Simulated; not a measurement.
# SrAlSiH: Seebeck coefficient, conductivity and power factor with holes

SrAlSiH, trigonal, space group P3m1 (No. 156), a = 4.173 Å and c = 4.721 Å, at 300 K. Bands from the unnamed code (LDA, 18 × 18 × 12 k-points) were interpolated to a fine mesh. The curves assume rigid bands and one relaxation time τ for all carriers. The cell was relaxed with the same functional.

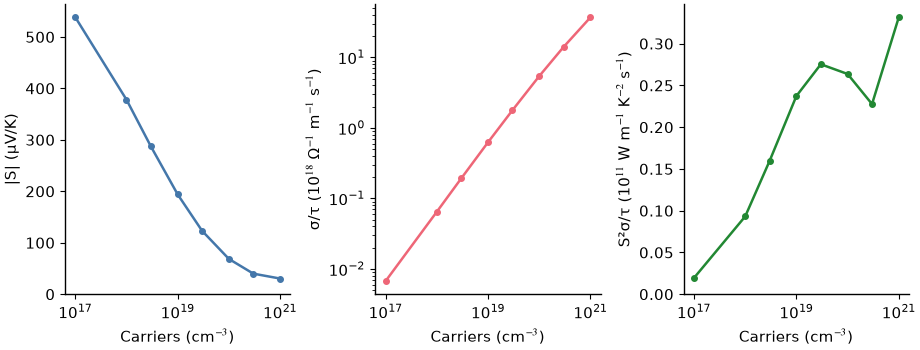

|S| falls with doping while the conductivity rises, so their combination S²σ has a best doping. Here S²σ/τ still rises at 10²¹ cm⁻³, the heaviest doping shown, where |S| is 30 µV/K. To turn this into a power factor one needs τ, which these bands don't give: with τ = 10 fs it would be 3.3 µW cm⁻¹ K⁻². Whether the crystal can be doped that far is another question. Whether SrAlSiH takes this structure at room conditions isn't tested here.

Unless a measurement is named, the values are calculated.

Wall times in the study that this comes from, which may hold more runs than are used here (unnamed code, LDA, SrAlSiH, 4 atoms, cutoff 420 eV), all on 2 threads of Intel Xeon 6975P-C (Granite Rapids), shared host:

| run | k-mesh | dense mesh | runs | wall time |
| --- | --- | --- | --- | --- |
| SCF | 6×6×4 | – | 1 | 2 s |
| cell relaxation | 12×12×8 | – | 2 | 25 to 29 s each |
| SCF, dense-mesh levels and bands, from a saved state | 12×12×8 | 18×18×12 | 1 | 12 s |
| SCF and states at listed k-points, from a saved state | 12×12×8 | – | 3 | 4.4 to 8.6 s each |
